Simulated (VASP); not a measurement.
# H3C2: molecular dynamics, part 4 of 4

What do the atoms of H3C2 do when heated? The start is a cell from a database of measured crystal structures.

VASP 6.6.1; PBEsol; plane waves and PAW (C, H).

So far. Step 2 (Relax the host): The run ended after 16 ionic steps, 0.090 eV below its first step, once forces and stress met EDIFFG = -0.03.

### Step 3. Molecular dynamics (continued)

Rows from the run:

```csv
time (fs),T (K),potential (meV/atom),conserved (meV/atom)
0.5,602,0.0,0.00
9.0,264,43.1,0.40
17.0,356,31.2,0.21
25.5,297,38.8,0.29
33.5,281,40.7,0.24
42.0,270,42.0,0.15
50.5,302,38.1,0.24
58.5,229,47.2,0.18
67.0,269,42.3,0.29
75.0,318,36.0,0.18
83.5,309,37.2,0.25
92.0,319,35.9,0.15
100.0,314,36.6,0.25
108.5,279,41.0,0.23
116.5,334,34.0,0.27
125.0,372,29.2,0.16
```

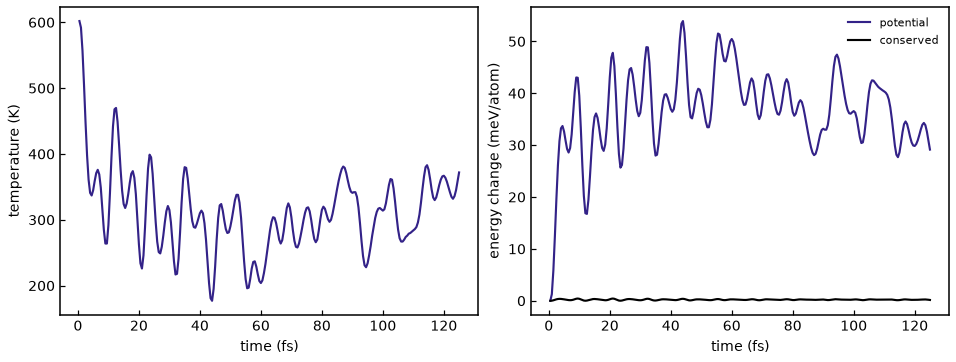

Temperature and energies against time.

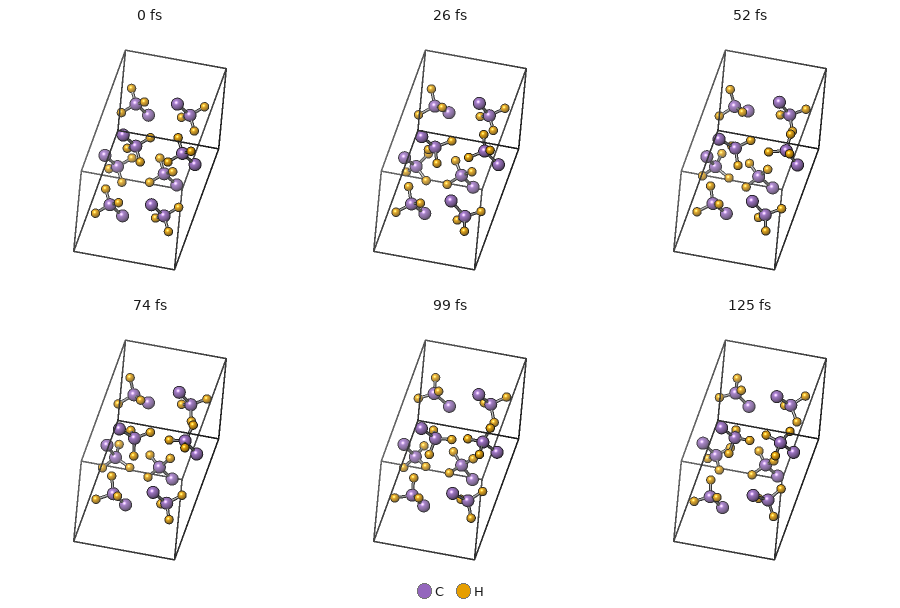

6 frames of the run.

Mean square displacement at the end: C 0.043 Å², H 0.44 Å².

Positions (Å) and forces (eV/Å) at 125.0 fs:

```xyz
40
Lattice="-0.785 6.483 4.012 -0.785 -6.483 4.012 7.946 0.000 -4.017" Properties=species:S:1:pos:R:3:forces:R:3 pbc="T T T"
C     4.485    0.098    2.913   -0.028   -0.588    0.910
C     5.424   -0.021   -1.173    0.224   -2.543    0.149
C     1.353   -3.180    2.540   -0.550    0.172    0.742
C     1.232    3.203    2.996    0.907   -0.124    2.350
C     1.556    0.053    1.008   -0.431    0.164    1.026
C     0.862   -0.099    5.183    0.505   -1.201   -0.992
C     5.263    3.392    1.061    0.479    0.179   -0.668
C     5.452   -3.282    1.279   -0.894    0.906   -0.684
C     5.628    0.101    3.766    1.309    0.238   -0.278
C     6.553   -0.095   -0.242    0.039    0.339   -0.251
C     2.286   -3.362    3.619    1.928   -0.404    1.040
C     2.474    3.291    3.767    0.022   -0.027   -0.047
C     0.364    0.038    0.263   -1.459    0.200   -0.812
C    -0.336   -0.089    4.397   -0.954   -0.064   -0.250
C     4.064    3.136    0.351   -2.625   -0.258   -1.593
C     4.290   -3.232    0.412   -0.318    0.518   -0.165
H     2.240   -0.729    0.752    0.895   -0.954   -0.144
H     1.385   -1.085    5.153   -0.361   -0.186    0.250
H     5.975    2.562    1.016    0.296   -0.436    0.306
H     5.156   -3.986    2.040    0.436   -0.791    0.852
H     3.641   -0.129    3.565   -1.052    0.187    0.167
H     4.723   -0.957   -1.061    0.630    1.442    0.143
H     0.438   -3.807    2.565    0.157   -0.376   -0.064
H     0.768    2.263    3.297   -0.669   -0.332    0.078
H     4.315    1.025    2.373   -0.126    0.317   -0.428
H     4.862    0.904   -1.159   -0.497    0.549    0.240
H     0.956   -2.176    2.738   -0.253    0.526   -0.540
H     0.569    4.046    3.225   -0.339    0.227   -0.275
H     2.056    0.999    0.946    0.766    1.050   -0.259
H     1.638    0.507    4.744    0.599    1.017   -0.357
H     5.709    4.202    0.473    0.643    0.390    0.082
H     6.298   -3.611    0.669    0.641   -0.207    0.221
H     4.554   -0.797    2.300   -0.063   -0.231   -0.963
H     5.834   -0.181   -2.195    0.070    0.292   -0.106
H     1.872   -3.234    1.564   -0.093    0.050   -0.042
H     1.485    3.100    1.983    0.215    0.156   -2.244
H     1.249   -0.019    2.058    0.198   -0.340    0.682
H     0.739    0.192    6.201   -0.281    0.374    1.296
H     5.108    3.774    2.059   -0.041    0.064    0.914
H     5.667   -2.299    1.771    0.076   -0.300   -0.287
```

This step gave:

```
electronic cycles                          : 1018
electrons                                  : 88
mean temperature over the second half      : 313.3 K
mean potential energy over the second half : -5.728 eV/atom
drift of conserved energy                  : -0.01867 meV/atom/ps
```

The pair distribution g(r) has structure finer than the step of the table below, so its rows give means over 0.25 Å, whole bins alone (the curve runs from 0.0429 to 5.96 Å). Peaks (Å: height): H-H 1.757: 4.06, 2.957: 1.33, 4.929: 1.29; H-C 1.071: 9.60, 2.100: 2.30, 3.214: 2.06; C-C 1.243: 6.83, 1.414: 6.20, 2.700: 1.76, 4.071: 2.38, 4.843: 1.97.

Second half of the stage. The pair distribution g(r) by r; means over each step:

```csv
r (Å),H-H,H-C,C-C
0.75,0,0,0
1.00,0,3.52,0.0202
1.25,0,2.48,2.96
1.50,0.0844,0,2.95
1.75,2.57,9.6e-4,0
2.00,0.760,0.820,0
2.25,0.527,0.876,0
2.50,0.689,0.278,0.281
2.75,1.04,0.656,0.762
3.00,1.10,1.30,0.00148
3.25,0.815,1.90,0.278
3.50,0.931,1.10,1.07
3.75,1.08,0.948,1.48
4.00,0.930,0.967,2.19
4.25,0.840,0.991,1.60
4.50,0.933,1.30,1.04
4.75,1.10,1.36,1.31
5.00,1.23,0.935,1.15
5.25,1.16,0.737,0.403
5.50,0.943,0.803,0.419
5.75,0.944,0.871,0.793
```

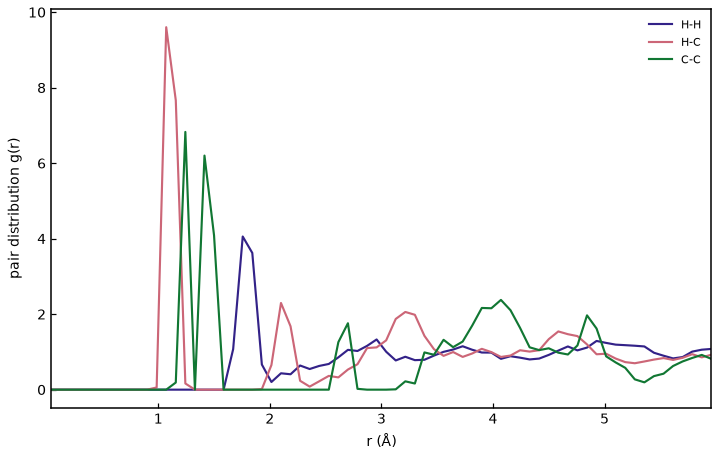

Pair distribution g(r) against r.

Beyond half the shortest lattice vector, 3.8 Å, g(r) counts periodic images.

From every step, with the plain mean of all displacements taken off; figures from the saved frames alone differ a little. Table of mean square displacement by time:

```csv
time (fs),C (Å²),H (Å²)
10,0.0089,0.0299
20,0.031,0.0538
30,0.0544,0.0960
40,0.0708,0.181
50,0.0866,0.244
60,0.0950,0.300
70,0.0881,0.363
80,0.0783,0.386
90,0.0692,0.421
100,0.0624,0.441
110,0.0553,0.434
120,0.0469,0.446
```

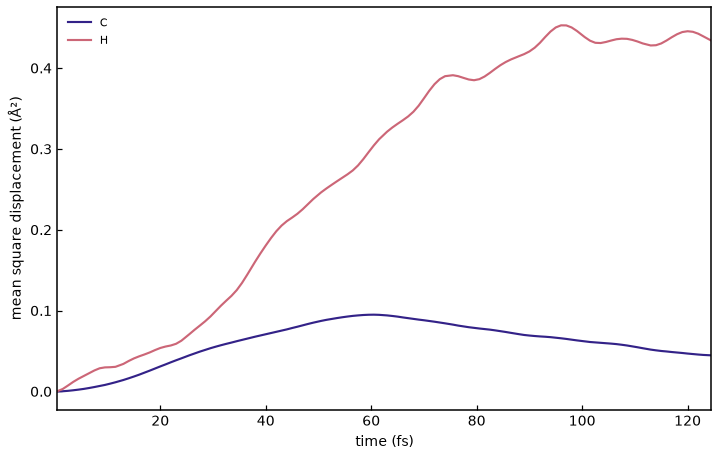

Mean square displacement, plotted against time.

### Step 4. Outcome

| Quantity | Value |
| --- | --- |
| stage 1 (nve, 600 to 600 K) | mean temperature over the second half 313 K |

**Reading.** Over the second half of the last stage the temperature averages 313 K (started at 600 K, with no thermostat). The stage lasts 124 fs, and over its second half the mean square displacements average 0.068 Å² for C and 0.41 Å² for H. The run is short and the cell small, so averages carry sampling noise and a crystal can overheat past its melting point. Pair distances beyond half the cell's width count periodic images.

What the underlying runs cost (VASP, PBEsol, H3C2), all on 4 MPI ranks of AMD EPYC 7R43 (Zen 3), shared host:

| run | atoms | k-mesh | cutoff | wall time |
| --- | --- | --- | --- | --- |
| cell relaxation | 10 | 3×3×4 | 520 eV | 93 s |
| dynamics of 250 steps | 40 | 1×1×1 | 340 eV | 24 min |

[Lines on the potential files, build, host, timing and source positions are cut from VASP's logs without a mark.]

[Logs are printed without paths, hosts, clocks, repeated set-up lines and the standing remarks that a program may print on its own settings, such as how far it seeks lower states.]

[Hosts, paths, dates, database ids (printed as entryN), source tags and the programs' standing remarks are cut or masked in the printed files.]

[Runs that stopped without an error message from VASP are left out.]
